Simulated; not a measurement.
## Run report: SrPd, single-point calculation

- system: SrPd (slab, 8 atoms in the cell)
- method: DFT PBE, scalar-relativistic, plane waves, PAW, no spin polarisation

The structure derives from a Materials Project entry. It belongs to a series of runs on one base structure; here: clean surface. Figures and captions count atoms from 1; the log counts them from 0 in places.

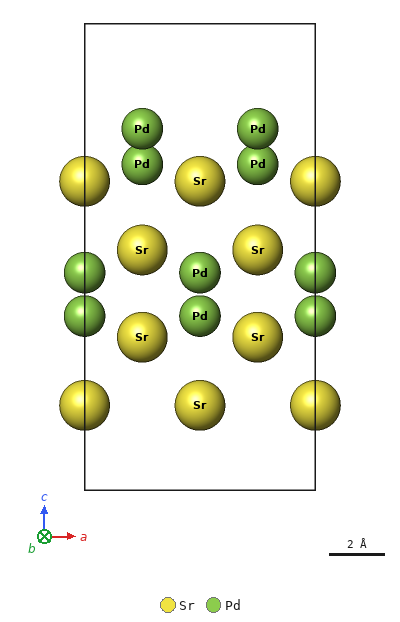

The input geometry (spheres-only view of the 2 × 1 repeat of the cell, with the vacuum cut short, along the b axis). An atom can appear more than once, as a periodic image.

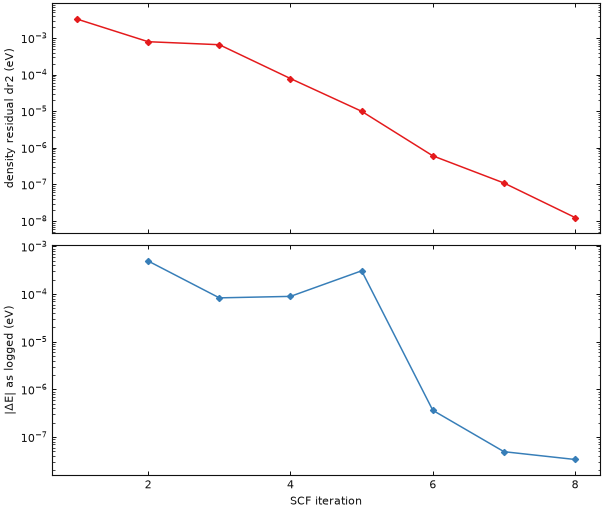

Convergence of the self-consistent field: density residual dr2 and size of the energy change against the SCF iteration. The residual falls at every step.

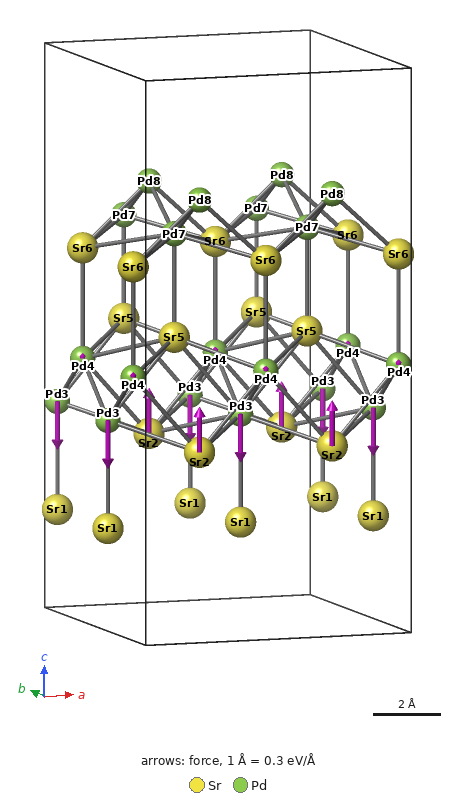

Forces on the atoms as pink arrows (ball-and-stick view of the 2 × 2 repeat of the cell, with the vacuum cut short, seen slightly off an axis; atoms are numbered from 1 in the order of the input); the smallest are left out. The largest act on Pd3 (0.45 eV/Å); Sr2 (0.42 eV/Å). The geometry is not a stationary point of this energy.

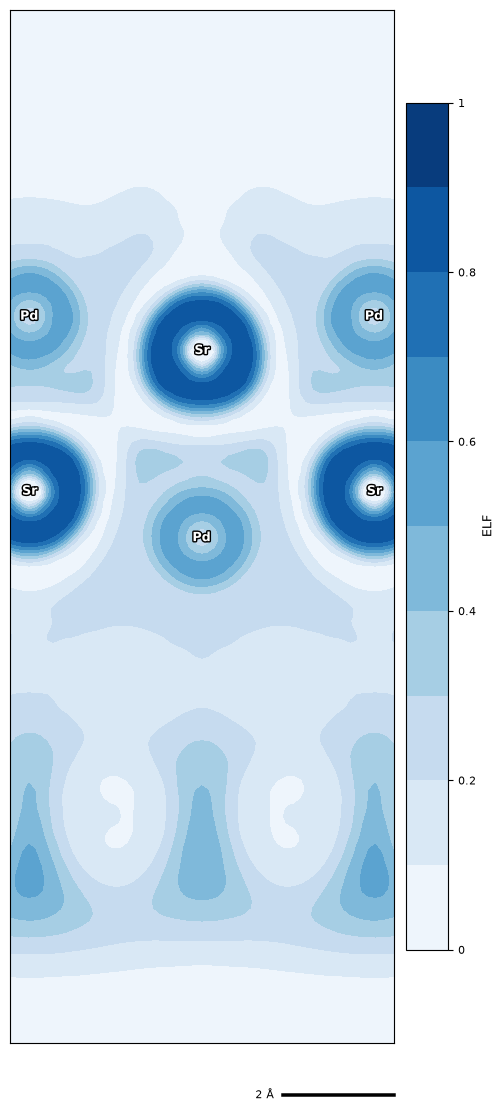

Electron localisation function on the (110) plane of the calculation cell, a cut from vacuum to vacuum. The section cuts through Pd and Sr sites. Sr–Pd (3.15 Å): the ELF is about 0.15 at the midpoint; no shared electron pair. Sr–Pd (3.21 Å): the ELF is about 0.15 at the midpoint; no localised pair between them. The strong features right at Pd and Sr lie inside the PAW spheres (semicore, d or f shells) and say nothing about bonding. The fields are those of the smooth PAW valence density.

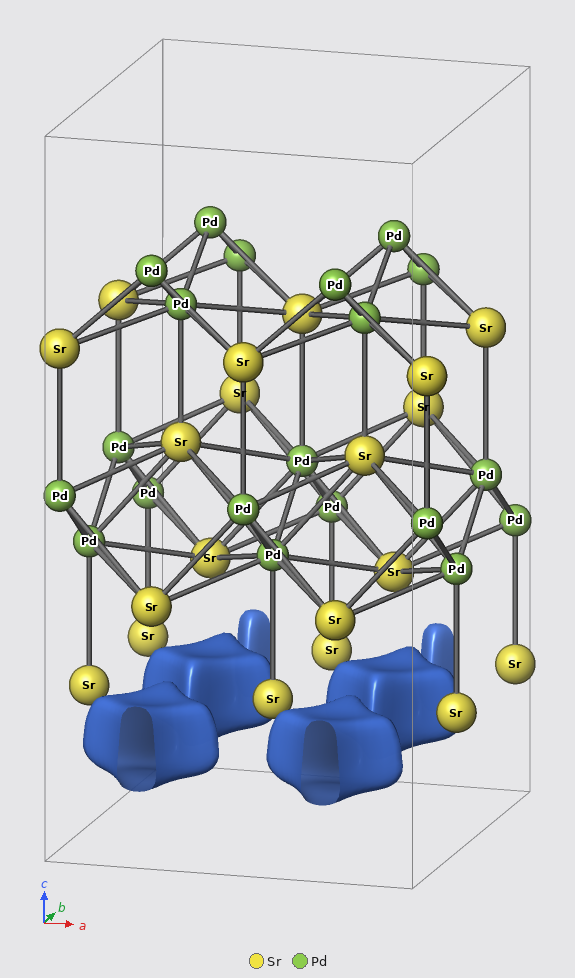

Isosurface of the ELF at 0.55 (blue), seen slightly off an axis. Only the valence region is drawn (cores and ρ < 0.01 e/Å³ removed). Sticks mark near contacts. Along the contacts the grid gives the following. Pd–Pd (2.62 Å): the ELF is about 0.25 at the midpoint (no localised pair between them). Sr–Pd (2.88 Å): the ELF is about 0.15 at the midpoint; no shared electron pair.

These pictures come from the run below.

## Input file
```yaml
crystal:
  lattice:
    - [4.25232893, 0.0, 0.0]
    - [0.0, 4.52183715, 0.0]
    - [0.0, 0.0, 27.5601087155]
  atoms:
    - { symbol: Sr, position: [0.0, 0.75, 0.3084167805] }
    - { symbol: Sr, position: [0.5, 0.25, 0.3994988459] }
    - { symbol: Pd, position: [0.0, 0.75, 0.4277738014] }
    - { symbol: Pd, position: [0.0, 0.25, 0.4858625222] }
    - { symbol: Sr, position: [0.5, 0.75, 0.5161279] }
    - { symbol: Sr, position: [0.0, 0.25, 0.6079816999] }
    - { symbol: Pd, position: [0.5, 0.75, 0.6305167308] }
    - { symbol: Pd, position: [0.5, 0.25, 0.6782461997] }
basis:
  ecutwfc: 420.0
  fft_grid_basis: typed
kpoints:
  mp_grid: { grid: [14, 13, 1] }
hamiltonian:
  xc: pbe
  pseudopotentials: { kind: paw }
scf:
  occupations: { method: gaussian, width: 0.1 }
output:
  forces: true
  eigenvalues: true
  band_densities:
    - { e_range: [-2.0, -1.0] }
    - { e_range: [-1.0, -0.5] }
    - { e_range: [-0.5, -0.25] }
    - { e_range: [-0.25, 0.0] }
    - { e_range: [0.0, 0.25] }
    - { e_range: [0.25, 0.5] }
    - { e_range: [0.5, 1.0] }
    - { e_range: [1.0, 1.5] }
  band_residual_tolerance: 1.0e-05
  write_potential: true
  elf: true
  write_density: true
  volumetric_format: npy
efield:
  axis: 3
  dipole_correction: true
  ramp_width: 0.04
checkpoint:
  read: start.run
  write: ck
  compress: false
  write_wavefunctions: false
  write_every: 100000
```

Run as:
```bash
dft run input.yaml --threads 1 --pin off --max-ram 2211MiB --backend cpu --events-out ev --progress --plain --runs-dir out
```

## Output
```
Engine: dft, aarch64-unknown-linux-gnu
Pseudopotentials: kind: paw
Pseudopotential: Sr, paw, valence charge 10, recommended cutoff 420 eV (normal), Sr.paw
Pseudopotential: Pd, paw, valence charge 18, recommended cutoff 420 eV (normal), Pd.paw
Functional definition: PBE
  parameter kappa = 0.804
  parameter beta = 0.06672455060314922
  exchange = pbe_x(kappa = kappa, mu = beta*pi^2/3)
  correlation = pbe_c(beta = beta)
Crystal: 8 atoms, lattice volume = 529.935 Å³
Basis set: ecut = 420 eV, 10381 PW (Γ), exchange–correlation on 60×64×384 points (8 copies of the dense FFT grid, shifted against one another)
Bands: 68, of which v1, the nominal top of the filled ones, is band 56 counted from 1 (55 counted from 0)
Symmetry: 4 space group operations
Space group: Pmm2 (ITA 25), of the structure as read, at distance tolerance 8.1e-5 Å
k-points: 56 of 182
Non-local potential: Sr, projectors of the file, l = 0: 3, l = 1: 2, l = 2: 2
Non-local potential: Pd, projectors of the file, l = 0: 2, l = 1: 2, l = 2: 2, l = 3: 1
PAW form: soft (Blöchl's): semilocal exchange-correlation on the pseudo side does not see the compensation charge
PAW one-centre angular grid: Sr, 110 points (default); XC on 64 Gauss nodes
PAW one-centre angular grid: Pd, 590 points (default); XC on 64 Gauss nodes
Initial density: read from a saved state, or passed on in memory by an earlier SCF of this step, an earlier step, the calling program or the single point that the run made first
Initial wavefunctions: pseudopotential atomic-orbital guess
Functional: x = pbe(κ = 0.804, μ = 0.2195149727645171), c = pbe(β = 0.06672455060314922)
iter 1 solved again at ethr=1.55e-5 eV; its pass at ethr=3.10e-3 eV (dr2=1.74e-2 eV) is discarded
SCF iter   1: F=—  HF=-42069.837423 eV  |F-HF|=—  |Δ(HF+E_count)|=         —  Δρ=4.90e-4  dr2=3.30e-3  ethr=1.55e-5  p=-0.183 e·Å  D=-6.25e-2 V/Å  ΔV_dip=1.72 eV  dr2_dipole=1.31e-5  V_vac-E_F(+/−)=4.21/2.49 eV  ⟨swp⟩=3.1  Hψ=30403  notcnv=0
efield: sawtooth ramp at fractional position 0.9800 (handed on by an earlier solve), width 0.0400; the density the first Hamiltonian is built on has a dipole p = -0.183 e·Å; the dipole correction subtracts the counter field D = -6.25e-2 V/Å, which shifts the + side's vacuum level by +1.72 eV against the − side's; the planar-averaged density in the ramp window peaks in size at 1.6e-6 e/Å³
preconditioner: auto → LDOS  [metal: Δε(μ)=0.012 eV  Ē_g=8.977 eV  σ=0.100 eV  W_gap=0.07  n_scr=90 (ndim 8)  ℏωp=13.7 eV  f_vac=0.518  D(μ)=3.68/eV (n_scr^D=8)  β→1.0]
SCF iter   2: F=—  HF=-42069.836929 eV  |F-HF|=—  |Δ(HF+E_count)|=   4.94e-4  Δρ=3.25e-4  dr2=7.94e-4  ethr=2.95e-6  p=-0.180 e·Å  D=-6.14e-2 V/Å  ΔV_dip=1.69 eV  dr2_dipole=4.88e-5  V_vac-E_F(+/−)=4.21/2.52 eV  ⟨swp⟩=2.0  Hψ=5228  notcnv=0
SCF iter   3: F=—  HF=-42069.837013 eV  |F-HF|=—  |Δ(HF+E_count)|=   8.33e-5  Δρ=3.03e-4  dr2=6.57e-4  ethr=7.09e-7  p=-0.180 e·Å  D=-6.16e-2 V/Å  ΔV_dip=1.70 eV  dr2_dipole=1.55e-5  V_vac-E_F(+/−)=4.21/2.52 eV  ⟨swp⟩=2.0  Hψ=6972  notcnv=0
SCF iter   4: F=—  HF=-42069.836923 eV  |F-HF|=—  |Δ(HF+E_count)|=   8.95e-5  Δρ=9.27e-5  dr2=7.80e-5  ethr=5.87e-7  p=-0.180 e·Å  D=-6.16e-2 V/Å  ΔV_dip=1.70 eV  dr2_dipole=2.60e-6  V_vac-E_F(+/−)=4.21/2.52 eV  ⟨swp⟩=2.0  Hψ=4774  notcnv=0
SCF iter   5: F=—  HF=-42069.837231 eV  |F-HF|=—  |Δ(HF+E_count)|=   3.08e-4  Δρ=3.37e-5  dr2=9.95e-6  ethr=6.97e-8  p=-0.180 e·Å  D=-6.15e-2 V/Å  ΔV_dip=1.70 eV  dr2_dipole=1.84e-8  V_vac-E_F(+/−)=4.21/2.52 eV  ⟨swp⟩=2.0  Hψ=5104  notcnv=0
SCF iter   6: F=—  HF=-42069.837231 eV  |F-HF|=—  |Δ(HF+E_count)|=   3.64e-7  Δρ=8.21e-6  dr2=6.03e-7  ethr=8.89e-9  p=-0.180 e·Å  D=-6.15e-2 V/Å  ΔV_dip=1.70 eV  dr2_dipole=1.23e-9  V_vac-E_F(+/−)=4.21/2.52 eV  ⟨swp⟩=2.0  Hψ=5143  notcnv=0
SCF iter   7: F=—  HF=-42069.837231 eV  |F-HF|=—  |Δ(HF+E_count)|=   4.93e-8  Δρ=3.52e-6  dr2=1.09e-7  ethr=5.39e-10  p=-0.180 e·Å  D=-6.15e-2 V/Å  ΔV_dip=1.70 eV  dr2_dipole=1.56e-9  V_vac-E_F(+/−)=4.21/2.52 eV  ⟨swp⟩=2.0  Hψ=5568  notcnv=0
SCF iter   8: F=-42069.837231 eV  HF=-42069.837231 eV  |F-HF|=5.95e-8  |Δ(HF+E_count)|=   3.38e-8  Δρ=1.18e-6  dr2=1.24e-8  ethr=8.93e-11  p=-0.180 e·Å  D=-6.15e-2 V/Å  ΔV_dip=1.70 eV  dr2_dipole=5.37e-11  V_vac-E_F(+/−)=4.21/2.52 eV  ⟨swp⟩=21.1  Hψ=34358  notcnv=0
SCF 1 converged in 8 iterations: F = -42069.837231 eV  dr2 = 1.24e-8
  greatest PAW one-centre occupation: 0.999 electrons in one spin orbital (limit 2), on the Pd atom at site 7 (counted from 0), in its partial waves of l = 0
NSCF: frozen V_eff on 18 k-points
efield: sawtooth ramp at fractional position 0.9800 (kept from the solve that this one continues, or follows in the run), width 0.0400; the density the first Hamiltonian is built on has a dipole p = -0.180 e·Å; the dipole correction subtracts the counter field D = -6.15e-2 V/Å, which shifts the + side's vacuum level by +1.70 eV against the − side's; the planar-averaged density in the ramp window peaks in size at 1.5e-6 e/Å³
WARN: The input density's exchange-correlation potential varies sharply where the density is thin. Do not read a vacuum level from v_tot or v_xc, or from such a field of the output density. On a cell that repeats whose density bears no net charge and no dipole along the vacuum's axis use v_es (v_loc + v_h of the components); under efield.dipole_correction with no amplitude use v_es + v_field, which holds any external_charges[].barrier, or the levels of the report's work_function block, which leave it out; under a non-zero efield.amplitude the vacuum is tilted and has no level; on a cell that repeats and bears such a dipole with no correction it is tilted too, and efield.dipole_correction with no amplitude gives each side of its ramp a level where efield: is served; in a cell that repeats whose density bears a net charge (total_charge, or a fill off its count) it is curved and has none; of a slab under crystal.periodic whose density bears no net charge use v_es, which has a level on each side, short of where the two are joined; of another it falls or rises all the way out and has none; of a slab beside external_charges read slab_vacuum_level instead, which it has where they leave it neutral. The grid or the basis barely resolves most such structure, and the values can differ between equally converged runs; as a rule a tighter scf.convergence.dr2_threshold does not remove it. Where the density itself ripples (under the LDA too) a higher basis.ecutwfc lessens it. The files hold the spikes' plane waves up to the density's cutoff. Files: v_tot and the like, and their columns of v_z.tsv (output.write_potential); v_xc and the like, and their columns of v_comp_z.tsv (output.write_potential_components); where files of the output density stand in their place, no point of their own thin density is over the threshold below, and this is of outcome.potential() and, of a run that writes arrays (npy), the arrays of these names. Measured: with its Gaussian average of σ = 0.25 Å subtracted twice, the exchange-correlation potential is over 0.1 eV at 55 of the grid points where the equally averaged density (valence and model cores) is under 1e-3 e/Å³, and 0.142 eV at the most among them, at an averaged density of 5.3e-7 e/Å³. See output.write_potential in the manual, Limitations
SCF converged after 8 iterations
Free energy (F): -42069.837231 eV
Harris-Foulkes:  -42069.837231 eV  (|F-HF|=5.95e-8)
Internal energy: -42069.818911 eV  (E = F + TS)
E sigma→0 (E₀):  -42069.828071 eV
Entropy (-TS):   -0.018320 eV (-2.290 meV/atom)
Fermi energy:    2.359098 eV
Dipole field:    D = -0.061500 V/Å  (p = -0.180109 e·Å, saw-weighted, corrected)
Work function:   Φ+ = 4.2137 eV   Φ− = 2.5187 eV
Levels:          The Fermi level and band energies are counted from a zero that moves with the ramp; work functions are not
--- Per-component energies (eV) ---
  E_band       = -2389.436564
  E_kinetic    = 3045.151738
  E_local      = -111220.910394  (includes V_loc(G=0)·N_el)
  E_nonlocal   = 1680.590338
  E_hartree    = 53541.400818
  E_xc         = -1364.582276
  E_vxc        = -1489.418339  (∫ρ·V_xc dr)
  E_paw        = -25785.440196  (= ΣΔE_a)
  E_vpaw       = -1491.607797  (= ΣTr[D̂ρ^β])
  E_aug_tail   = 0.000812  (compensation charges beyond the density's cutoff)
  E_efield     = 0.005538  (sawtooth field / dipole correction)
  E_vefield    = 3.949186  (∫n·V_field dr)
  E_ewald      = 38033.964711
  E_smearing   = -0.018320  (= −TS)
  E_closure    = 0.000000  (closes the sum)
  Σ components = -42069.837231   (vs F -42069.837231, Δ=0.00e0)
--- Forces (eV/Å), atoms counted from 1 ---
  atom   1  Sr     0.00000000     0.00000000    -0.02757078
  atom   2  Sr    -0.00000000     0.00000000     0.41907026
  atom   3  Pd     0.00000000     0.00000000    -0.44606963
  atom   4  Pd    -0.00000000    -0.00000000     0.04841904
  atom   5  Sr    -0.00000000    -0.00000000     0.00771149
  atom   6  Sr    -0.00000000     0.00000000     0.00625497
  atom   7  Pd     0.00000000    -0.00000000    -0.00758517
  atom   8  Pd     0.00000000    -0.00000000    -0.00021225
  max |Σ_I F_I| component: 1.79e-5 eV/Å
--- Band table (eV; the first three rows and the last of 56) ---
  k-point 0: bands = ["-81.4392", "-81.3193", "-81.1963", "-80.9232", "-47.2135", "-47.2010", "-47.1724", "-47.1097", "-47.0705", "-47.0585", "-47.0489", "-46.9427", "-46.8593", "-46.7733", "-46.6911", "-46.6036", "-34.4568", "-32.8538", "-32.7655", "-32.4126", "-16.4457", "-16.4186", "-16.3909", "-15.0289", "-14.8884", "-14.8358", "-14.8130", "-14.8009", "-14.7537", "-14.5204", "-14.4716", "-14.4414", "-1.9713", "-1.3144", "-0.7687", "-0.6782", "-0.5973", "-0.4409", "-0.4362", "-0.3409", "-0.3087", "-0.2200", "-0.1027", "-0.0466", "0.1042", "0.4029", "0.5278", "0.7079", "0.7293", "0.8387", "0.8412", "1.0034", "1.0728", "1.1146", "1.4650", "1.5212", "2.7092", "3.0806", "3.2052", "4.1930", "4.7957", "5.0138", "5.0334", "5.1363", "5.4196", "5.5889", "5.7802", "6.0148"]
  k-point 1: bands = ["-81.4392", "-81.3194", "-81.1962", "-80.9232", "-47.2138", "-47.2009", "-47.1724", "-47.1087", "-47.0705", "-47.0589", "-47.0484", "-46.9440", "-46.8592", "-46.7725", "-46.6917", "-46.6036", "-34.4567", "-32.8536", "-32.7654", "-32.4125", "-16.4455", "-16.4220", "-16.3906", "-15.0279", "-14.8966", "-14.8331", "-14.8130", "-14.8055", "-14.7535", "-14.5194", "-14.4757", "-14.4420", "-1.9133", "-1.2757", "-0.8273", "-0.6572", "-0.5147", "-0.4794", "-0.4220", "-0.3417", "-0.3263", "-0.1256", "-0.0665", "-0.0352", "0.1171", "0.3918", "0.5221", "0.6682", "0.7565", "0.7631", "0.8402", "0.9073", "1.0901", "1.2536", "1.5082", "1.5218", "2.7457", "3.1034", "3.1985", "4.1790", "4.6797", "4.8889", "4.9671", "5.1150", "5.4092", "5.6348", "5.6594", "6.0379"]
  k-point 2: bands = ["-81.4391", "-81.3195", "-81.1960", "-80.9234", "-47.2145", "-47.2007", "-47.1722", "-47.1057", "-47.0707", "-47.0595", "-47.0472", "-46.9478", "-46.8590", "-46.7699", "-46.6935", "-46.6039", "-34.4563", "-32.8531", "-32.7650", "-32.4120", "-16.4448", "-16.4315", "-16.3897", "-15.0252", "-14.9160", "-14.8298", "-14.8169", "-14.8131", "-14.7529", "-14.5170", "-14.4866", "-14.4437", "-1.7425", "-1.1724", "-0.8943", "-0.6068", "-0.5592", "-0.3830", "-0.3783", "-0.2845", "-0.2660", "-0.1133", "-0.0396", "0.1156", "0.1706", "0.3597", "0.5013", "0.5101", "0.7035", "0.8014", "0.8187", "0.8503", "1.1221", "1.4344", "1.5167", "1.6236", "2.8462", "3.1321", "3.1863", "4.0749", "4.2892", "4.7296", "4.8436", "5.2266", "5.3104", "5.4274", "5.5249", "5.7874"]
  k-point 55: bands = ["-81.4386", "-81.3199", "-81.1951", "-80.9244", "-47.2157", "-47.2025", "-47.1723", "-47.0881", "-47.0722", "-47.0599", "-47.0439", "-46.9692", "-46.8587", "-46.7540", "-46.7055", "-46.6059", "-34.4498", "-32.8456", "-32.7581", "-32.4050", "-16.4940", "-16.4645", "-16.4272", "-14.9991", "-14.9624", "-14.9293", "-14.8833", "-14.8462", "-14.8104", "-14.5548", "-14.5200", "-14.5133", "-0.9308", "-0.7078", "-0.6837", "-0.6827", "-0.5660", "-0.4908", "-0.2866", "-0.1530", "0.1105", "0.2902", "0.5473", "0.5954", "0.6354", "0.7293", "0.7441", "0.7988", "1.0765", "1.1344", "1.2714", "1.3825", "1.6367", "1.7317", "2.3020", "2.3534", "3.0723", "3.2396", "3.4105", "3.6876", "3.6889", "3.9665", "3.9903", "4.1413", "4.3039", "4.3528", "4.6378", "5.3931"]
--- Band densities, each state counted as filled ---
  window                                       electrons  max residual (eV)  cut levels
  e_range: [-2, -1]                            17.307692             3.4e-9           0
  e_range: [-1, -0.5]                           4.582418             3.0e-9           0
  e_range: [-0.5, -0.25]                        0.791209             3.5e-9           0
  e_range: [-0.25, 0]                           1.109890             6.3e-9           0
  e_range: [0, 0.25]                            0.824176             3.0e-6           0
  e_range: [0.25, 0.5]                          1.087912             3.5e-6           0
  e_range: [0.5, 1]                             4.076923             3.5e-6           0
  e_range: [1, 1.5]                             2.274725             3.3e-6           0
```

## File band_densities.tsv
```
# window	n_electrons	max_residual_ev	n_cut_levels
# fermi_ev = 2.359098
# range_zeros_ev = 2.359098
# range_zeros_ev: from where a range's energies are measured, in spin up and in spin down where the run solves two channels
e_range_-2_-1	17.307692	3.391e-9	0
e_range_-1_-0.5	4.582418	2.963e-9	0
e_range_-0.5_-0.25	0.791209	3.467e-9	0
e_range_-0.25_0	1.109890	6.284e-9	0
e_range_0_0.25	0.824176	2.968e-6	0
e_range_0.25_0.5	1.087912	3.481e-6	0
e_range_0.5_1	4.076923	3.519e-6	0
e_range_1_1.5	2.274725	3.273e-6	0
```

## Key numbers

- outcome: converged
- electrons treated: 112
- free energy: −42069.8372 eV
- work function, top face: 4.21 eV
- work function, bottom face: 2.52 eV
- Fermi energy: 2.359 eV
- gap on the k-point mesh: none (metallic)
- work function (upper face): 4.21 eV
- largest force (length of the vector): 0.446 eV/Å
- hardware: 1 thread of Arm Neoverse N1, 98 GiB of memory available, shared host
- wall time: 14 min
- peak memory: 1.5 GiB

## Notes

The program warns: the exchange-correlation potential is rough where the density is thin.
